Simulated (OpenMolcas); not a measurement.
# Ir³⁺ among point charges: CASSCF and CASPT2 levels and susceptibility, part 2 of 2

How does a field of 3 point charges split the states of Ir³⁺, and what χT follows?

OpenMolcas 26.06; ANO-RCC-VDZP, DKH2, active space 6 electrons in 5 orbitals (5d), orbitals: per spin and parity. Surroundings: 3 point charges of -1.62 e arranged as a planar triangle (D3h), 2.26 Å from the ion.

## 6. State interaction with spin-orbit coupling

a.inp reads:

```
&RASSI
NrOfJobIphs=3 5 45 50
1 2 3 4 5
1 2 3 4 5 6 7 8 9 10 11 12 13 14 15 16 17 18 19 20 21 22 23 24 25 26 27
28 29 30 31 32 33 34 35 36 37 38 39 40 41 42 43 44 45
1 2 3 4 5 6 7 8 9 10 11 12 13 14 15 16 17 18 19 20 21 22 23 24 25 26 27
28 29 30 31 32 33 34 35 36 37 38 39 40 41 42 43 44 45 46 47 48 49 50
IphNames
JOB001
JOB002
JOB003
EJob
SpinOrbit
DIPRint=1.0
SOCoupling=1000.0
Subsets=2
Property=9
'ANGMOM' 1 'ANGMOM' 2 'ANGMOM' 3 'MLTPL  1' 1 'MLTPL  1' 2 'MLTPL  1' 3
'AMFI' 1 'AMFI' 2 'AMFI' 3
SOProperty=3
'ANGMOM' 1 'ANGMOM' 2 'ANGMOM' 3
```

Output:

```text
SPIN-FREE ENERGIES:
  (Shifted by EMIN (a.u.) =     -17812.2157076519)

 SF State       Relative EMIN(au)   Rel lowest level(eV)    D:o, cm**(-1)      L_eff

     1             0.0000000000        0.0000000000              0.0000         2.0
     2             0.0106656637        0.2902274940           2340.8426         2.0
     3             0.0106656652        0.2902275346           2340.8429         2.0
     4             0.0461701234        1.2563530621          10133.1708         2.0
     5             0.0461701283        1.2563531944          10133.1719         2.0
     6             0.0840044713        2.2858781158          18436.8504         4.6
     7             0.0840212037        2.2863334261          18440.5227         4.6
     8             0.0841990007        2.2911715297          18479.5446         3.9
     9             0.0841990050        2.2911716460          18479.5456         3.9
    10             0.0862420689        2.3467662479          18927.9463         4.8
    11             0.0862420689        2.3467662479          18927.9463         4.8
    12             0.0871963516        2.3727336015          19137.3871         5.0
    13             0.0871963516        2.3727336015          19137.3871         5.0
    14             0.0923339898        2.5125358595          20264.9684         3.5
    15             0.0923339898        2.5125358595          20264.9684         3.5
    16             0.0974674164        2.6522235136          21391.6253         3.9
    17             0.0974674164        2.6522235136          21391.6253         3.9
    18             0.0977545007        2.6600354756          21454.6330         3.7
    19             0.0986821389        2.6852777971          21658.2261         4.3
    20             0.0986821396        2.6852778159          21658.2262         4.3
    21             0.1020720196        2.7775211514          22402.2189         1.3
    22             0.1020720202        2.7775211677          22402.2190         1.3
    23             0.1067508218        2.9048378441          23429.0973         3.7
    24             0.1084946760        2.9522905346          23811.8290         3.6
    25             0.1093387181        2.9752580893          23997.0748         3.2
    26             0.1095531993        2.9810944195          24044.1480         3.2
    51             0.1205563020        3.2805040985          26459.0499         6.0
    52             0.1205577996        3.2805448500          26459.3786         6.0
    27             0.1239453236        3.3727240750          27202.8542         2.5
    53             0.1293705454        3.5203518789          28393.5528         4.6
    28             0.1294590505        3.5227602266          28412.9774         3.8
    29             0.1294590513        3.5227602483          28412.9776         3.8
    54             0.1303814159        3.5478590671          28615.4132         5.9
    55             0.1303814169        3.5478590953          28615.4134         5.9
    56             0.1306755566        3.5558630431          28679.9696         4.7
    57             0.1306755571        3.5558630563          28679.9697         4.7
    58             0.1306904979        3.5562696169          28683.2488         4.3
    59             0.1306904991        3.5562696508          28683.2491         4.3
    60             0.1361568838        3.7050175549          29882.9819         5.8
    61             0.1361568838        3.7050175549          29882.9819         5.8
Eigenvalues of complex Hamiltonian:
   -----------------------------------
  (Shifted by EMIN (a.u.) =     -17812.2157076519)

 SO State       Relative EMIN(au)   Rel lowest level(eV)    D:o, cm**(-1)     J-value

     1            -0.0323836981        0.0000000000              0.0000         3.9
     2            -0.0308962463        0.0404756249            326.4579         3.8
     3            -0.0308962455        0.0404756463            326.4581         3.8
     4            -0.0263487506        0.1642192874           1324.5179         3.4
     5            -0.0263487503        0.1642192943           1324.5179         3.4
     6            -0.0173586699        0.4088518457           3297.6125         2.6
     7            -0.0173576009        0.4088809328           3297.8471         2.6
     8            -0.0051611819        0.7407624013           5974.6517         1.6
     9            -0.0051611820        0.7407624006           5974.6517         1.6
    10             0.0017978868        0.9301283083           7501.9907         2.5
    11             0.0017978873        0.9301283223           7501.9909         2.5
    12             0.0041900676        0.9952228644           8027.0137         2.8
    13             0.0071859811        1.0767458230           8684.5407         1.6
    14             0.0071859811        1.0767458230           8684.5407         1.6
    15             0.0075409196        1.0864041925           8762.4407         1.6
    16             0.0102146854        1.1591610660           9349.2645         1.4
    17             0.0102146856        1.1591610702           9349.2645         1.4
    18             0.0259259456        1.5866862358          12797.4875         1.7
    19             0.0259369819        1.5869865475          12799.9097         1.7
    20             0.0289503097        1.6689833758          13461.2587         2.1
    21             0.0289503139        1.6689834894          13461.2597         2.1
    22             0.0370401726        1.8891197582          15236.7784         2.0
    23             0.0370401727        1.8891197620          15236.7784         2.0
    24             0.0414204951        2.0083144074          16198.1481         2.6
    25             0.0458286430        2.1282662230          17165.6247         3.7
    26             0.0458286437        2.1282662418          17165.6249         3.7
    27             0.0465398428        2.1476189535          17321.7150         3.6
    28             0.0465398453        2.1476190224          17321.7156         3.6
    29             0.0484341316        2.1991651776          17737.4634         2.9
    30             0.0502153131        2.2476335960          18128.3875         1.4
    31             0.0545698824        2.3661274645          19084.1050         3.6
    32             0.0546213683        2.3675284667          19095.4049         3.6
    33             0.0605112392        2.5278000174          20388.0821         3.5
    34             0.0605112392        2.5278000173          20388.0821         3.5
    35             0.0642433314        2.6293554213          21207.1817         4.2
    36             0.0646900398        2.6415109753          21305.2228         3.2
    37             0.0646900398        2.6415109750          21305.2228         3.2
    38             0.0659186996        2.6749445113          21574.8825         2.0
    39             0.0659192387        2.6749591820          21575.0008         2.0
    40             0.0687839756        2.7529126431          22203.7379         4.1
    41             0.0687839757        2.7529126466          22203.7379         4.1
Weights of the five most important spin-orbit-free states for each spin-orbit state.

 SO State  Total energy (au)           Spin-free states, spin, and weights
 -------------------------------------------------------------------------------------------------------
    1        -0.032384       1 2.0  0.5747    2 2.0  0.1291    3 2.0  0.1291   18 1.0  0.0594   14 1.0  0.0271
    2        -0.030896       1 2.0  0.5193    2 2.0  0.2932   14 1.0  0.0327   18 1.0  0.0302   20 1.0  0.0255
    3        -0.030896       1 2.0  0.5193    3 2.0  0.2932   15 1.0  0.0327   18 1.0  0.0302   19 1.0  0.0255
    4        -0.026349       1 2.0  0.3590    2 2.0  0.2331    3 2.0  0.2331    5 2.0  0.0294    8 1.0  0.0241
    5        -0.026349       1 2.0  0.3590    3 2.0  0.2331    2 2.0  0.2331    4 2.0  0.0294    9 1.0  0.0241
    6        -0.017359       2 2.0  0.3838    3 2.0  0.3838    4 2.0  0.0466    5 2.0  0.0466   17 1.0  0.0276
    7        -0.017358       2 2.0  0.3838    3 2.0  0.3838    4 2.0  0.0466    5 2.0  0.0466   17 1.0  0.0276
    8        -0.005161       1 2.0  0.4915    2 2.0  0.1335    3 2.0  0.1335   22 1.0  0.0696   21 1.0  0.0696
    9        -0.005161       1 2.0  0.4915    2 2.0  0.1335    3 2.0  0.1335   22 1.0  0.0696   21 1.0  0.0696
   10         0.001798       2 2.0  0.5689    1 2.0  0.1628    3 2.0  0.1339   22 1.0  0.0532    8 1.0  0.0105
   11         0.001798       3 2.0  0.5689    1 2.0  0.1628    2 2.0  0.1339   21 1.0  0.0532    8 1.0  0.0105
   12         0.004190       3 2.0  0.4522    2 2.0  0.4522   21 1.0  0.0107   22 1.0  0.0107   23 1.0  0.0088
```

These steps took 28 s in all on 1 thread of Arm Neoverse V1, shared host.

Spin-free states, with their symmetry labels:

| state | degeneracy | E (cm-1) | free-ion L (%) |
| --- | --- | --- | --- |
| 5A1 | 1 | 0 | D (100) |
| 5E | 2 | 2341 | D (100) |
| 5E | 2 | 10133 | D (100) |
| 3A1 | 1 | 18437 | H (64) |
| 3A2 | 1 | 18441 | H (64) |
| 3E | 2 | 18480 | G (42) |
| 3E | 2 | 18928 | H (80) |
| 3E | 2 | 19137 | H (100) |
| 3E | 2 | 20265 | G (46) |
| 3E | 2 | 21392 | F (45) |
| 3A2 | 1 | 21455 | F (58) |
| 3E | 2 | 21658 | H (60) |
| 3E | 2 | 22402 | P (91) |
| 3A1 | 1 | 23429 | G (83) |
| 3A2 | 1 | 23812 | H (46) |
| 3A2 | 1 | 23997 | F (86) |
| 3A1 | 1 | 24044 | F (86) |
| singlet | 2 | 26459 | I (100) |
| 3A2 | 1 | 27203 | P (55) |
| 1A1 | 1 | 28394 | G (66) |
| 3E | 2 | 28413 | F (34) |
| 1E | 2 | 28615 | I (96) |
| 1E | 2 | 28680 | G (58) |
| 1E | 2 | 28683 | G (37) |

With spin-orbit coupling:

```
E (cm-1)  Degeneracy  Label  2S+1                g
     0.0           1     A1     5                 
   326.5           2      E     5   0.00 0.00 3.28
    1325           2      E     5   0.00 0.00 6.52
    3298           1     A1     5                 
    3298           1     A2     5                 
    5975           2      E     5   0.00 0.00 6.84
    7502           2      E     5   0.00 0.00 3.38
    8027           1     A2     5                 
    8685           2      E     5  0.00 0.00 11.56
    8762           1     A1     5                 
    9349           2      E     5   0.00 0.00 4.65
   12797           1     A1     5                 
   12800           1     A2     5                 
   13461           2      E     5   0.00 0.00 4.34
   15237           2      E     5   0.00 0.00 0.85
   16198           1     A1     3                 
   17166           2      E     3   0.00 0.00 1.10
   17322           2      E     3   0.00 0.00 3.33
   17737           1     A1     3                 
   18128           1     A2     5                 
   19084           1     A2     3                 
   19095           1     A1     3                 
   20388           2      E     3   0.00 0.00 8.00
   21207           1     A2     3
```

The table of states holds 24 of 66 computed; the rest, higher up, is left out. Labels of spin-orbit levels are those of the rotation subgroup (D3 for D3h). Principal g values are given for doublets only; a zero marks a field direction without first-order Zeeman splitting.

Powder χT (cm³ K/mol): 0.04 at 2 K, 0.11 at 5 K, 0.22 at 10 K, 0.44 at 20 K, 1.10 at 50 K, 2.15 at 100 K, 2.96 at 150 K, 3.49 at 200 K, 3.82 at 250 K, 4.04 at 300 K.

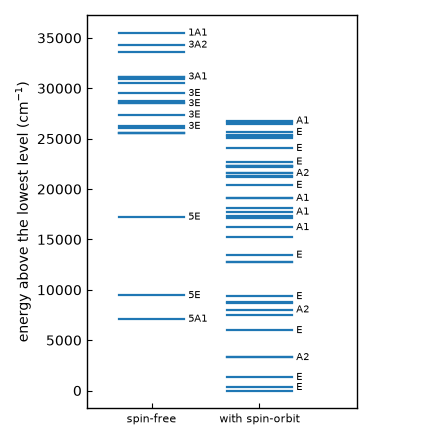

The states in the field without (left) and with (right) spin-orbit coupling.

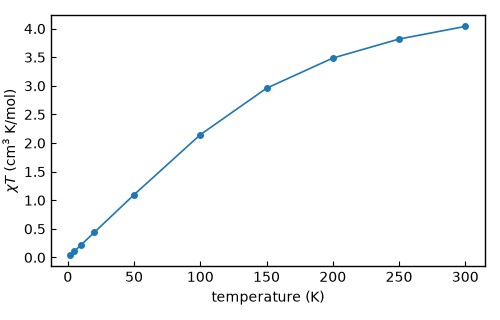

χT against temperature.

Orbitals of the lowest block (energies include the constant potential of the surroundings):

| shell | space | energy (hartree) | mean occupation | ⟨r²⟩ (bohr²) |
| --- | --- | --- | --- | --- |
| 1s | inactive | -2806.2586 | 2.000 | 0.000388 |
| 2s | inactive | -496.7105 | 2.000 | 0.00633 |
| 2p | inactive | -433.5781 | 6.000 | 0.00529 |
| 3s | inactive | -118.6256 | 2.000 | 0.0413 |
| 3p | inactive | -99.7204 | 6.000 | 0.0421 |
| 3d | inactive | -77.9004 | 10.000 | 0.0352 |
| 4s | inactive | -26.6081 | 2.000 | 0.203 |
| 4p | inactive | -20.2622 | 6.000 | 0.229 |
| 4d | inactive | -12.1156 | 10.000 | 0.264 |
| 4f | inactive | -3.0548 | 14.000 | 0.343 |
| 5s | inactive | -4.2545 | 2.000 | 1.10 |
| 5p | inactive | -2.4894 | 6.000 | 1.45 |
| 5d | RAS2 |  | 6.000 | 2.81 |

## 7. CASPT2: IPEA 0.25, imaginary shift 0.1 (closed shells correlated: 4f 5s 5p)

a.inp reads:

```
>>> COPY JOB001 $Project.JobIph
&CASPT2
Multistate=5 1 2 3 4 5
NoMult
Frozen=23
IPEA=0.25
Imaginary=0.1
MaxIter=60
WThr=0.0 0.3 0.05
PrWF=0.5
NoMix
>>> COPY JOB002 $Project.JobIph
&CASPT2
Multistate=45 1 2 3 4 5 6 7 8 9 10 11 12 13 14 15 16 17 18 19 20 21 22
23 24 25 26 27 28 29 30 31 32 33 34 35 36 37 38 39 40 41 42 43 44 45
NoMult
Frozen=23
IPEA=0.25
Imaginary=0.1
MaxIter=60
WThr=0.0 0.3 0.05
PrWF=0.5
NoMix
>>> COPY JOB003 $Project.JobIph
&CASPT2
Multistate=50 1 2 3 4 5 6 7 8 9 10 11 12 13 14 15 16 17 18 19 20 21 22
23 24 25 26 27 28 29 30 31 32 33 34 35 36 37 38 39 40 41 42 43 44 45 46
47 48 49 50
NoMult
Frozen=23
IPEA=0.25
Imaginary=0.1
MaxIter=60
WThr=0.0 0.3 0.05
PrWF=0.5
NoMix
```

Output, shortened:

```text
[...]
      Active orbitals                            5
[...]
      E2 (Variational):          -0.2794317998
      Total energy:          -17812.4951394517
[...]
::    CASPT2 Root  1     Total energy: -17812.49513945
::    CASPT2 Root  2     Total energy: -17812.48327082
[...]
::    CASPT2 Root 27     Total energy: -17812.33713573
::    CASPT2 Root 28     Total energy: -17812.33372609
::    CASPT2 Root 29     Total energy: -17812.33383439
::    CASPT2 Root 30     Total energy: -17812.31231434
```

Time for this run: 25 s (1 thread of Arm Neoverse V1, shared host).

SS-CASPT2: lowest energy less the reference's lowest, -0.2794 hartree; reference weights 0.933 to 0.947.

States without spin-orbit coupling:

| state | degeneracy | E (cm-1) | free-ion L (%) |
| --- | --- | --- | --- |
| 5A1 | 1 | 0 | D (100) |
| 5E | 2 | 2605 | D (100) |
| 5E | 2 | 10681 | D (100) |
| 3A1 | 1 | 17470 | H (64) |
| 3A2 | 1 | 17481 | H (64) |
| 3E | 2 | 17665 | G (42) |
| 3E | 2 | 18171 | H (80) |
| 3E | 2 | 18579 | G (46) |
| 3E | 2 | 18812 | H (100) |
| 3E | 2 | 19994 | F (45) |
| 3A2 | 1 | 20064 | F (58) |
| 3E | 2 | 20122 | P (91) |
| 3E | 2 | 20772 | H (60) |
| 3A1 | 1 | 21852 | G (83) |
| 3A2 | 1 | 22026 | H (46) |
| 3A2 | 1 | 22301 | F (86) |
| 3A1 | 1 | 22330 | F (86) |
| singlet | 2 | 25165 | I (100) |
| 3A2 | 1 | 25271 | P (55) |
| 1A1 | 1 | 26224 | G (66) |
| 1E | 2 | 26428 | G (37) |
| 1E | 2 | 26684 | G (58) |
| 3E | 2 | 27165 | F (34) |
| 1E | 2 | 27727 | I (96) |

With spin-orbit coupling:

```
E (cm-1)  Degeneracy  Label  2S+1                g
       0           1     A1     5                 
     380           2      E     5   0.00 0.00 3.27
    1470           2      E     5   0.00 0.00 6.50
    3560           2            5   0.00 0.00 9.43
    5710           2      E     5   0.00 0.00 6.74
    7650           2      E     5   0.00 0.00 3.39
    8340           1     A2     5                 
    8640           1     A1     5                 
    8970           2      E     5  0.00 0.00 11.45
    9360           2      E     5   0.00 0.00 4.48
   13130           1     A1     5                 
   13130           1     A2     5                 
   13360           2      E     5   0.00 0.00 4.47
   15060           2      E     5   0.00 0.00 1.20
   15270           1     A1     3                 
   16440           2      E     3   0.00 0.00 1.13
   16530           2      E     3   0.00 0.00 3.40
   17120           1     A1     5                 
   18310           1     A2     5                 
   18450           1     A2     3                 
   18460           1     A1     3                 
   19850           1     A2     3                 
   19930           2      E     3   0.00 0.00 8.12
   20920           2      E     3  0.00 0.00 10.96
```

Powder χT (cm³ K/mol): 0.04 at 2 K, 0.09 at 5 K, 0.18 at 10 K, 0.37 at 20 K, 0.92 at 50 K, 1.81 at 100 K, 2.59 at 150 K, 3.15 at 200 K, 3.53 at 250 K, 3.79 at 300 K.

## 8. The methods side by side

A. CASSCF
B. SS-CASPT2, IPEA 0.25, imaginary shift 0.1 (closed shells correlated: 4f 5s 5p)

| method | ground state | first state of that spin (cm-1) | first gap with spin-orbit (cm-1) | χT at 300 K |
| --- | --- | --- | --- | --- |
| A | 5A1 | 5E 2341 | 326.5 | 4.04 |
| B | 5A1 | 5E 2605 | 384.6 | 3.79 |

## 9. Summary of results

What follows sums up all 2 parts.

| quantity | value |
| --- | --- |
| method | SS-CASPT2, IPEA 0.25, imaginary shift 0.1 (closed shells correlated: 4f 5s 5p) |
| spin-free ground state | 5A1, 1-fold in its orbital part |
| first state of the same spin within the active space | 5E at 2600 cm⁻¹ |
| lowest level | 1-fold A1 |
| next level | 384.6 cm⁻¹ |
| χT at 300 K | 3.79 cm³ K/mol |
| effective moment at 300 K | 5.51 μB |

Cost by method:

| method | time of its own steps | time with the reference |
| --- | --- | --- |
| A. CASSCF | 28 s | 28 s |
| B. SS-CASPT2, IPEA 0.25, imaginary shift 0.1, +4f 5s 5p | 25 s | 53 s |

Times are of one thread on a shared host.

What this shows: The spin-free ground state (5A1) comes to 100 % from free-ion D terms and keeps the highest spin of the shell. χT at 300 K is 3.79, against 3.01 cm³ K/mol for the spin alone, so orbital moment adds to it. An active space of the d shell alone favours high spin; real ions in strong fields can be low spin. CASPT2 does not keep the components of a term degenerate, and the means are used. The field of point charges can differ much from that of real complexes. With metal d orbitals alone active, the gaps between spin states are rough; where two lie within a few thousand cm-1, their order is open. Point charges carry no covalency, so the field is a model and not that of real ligands.
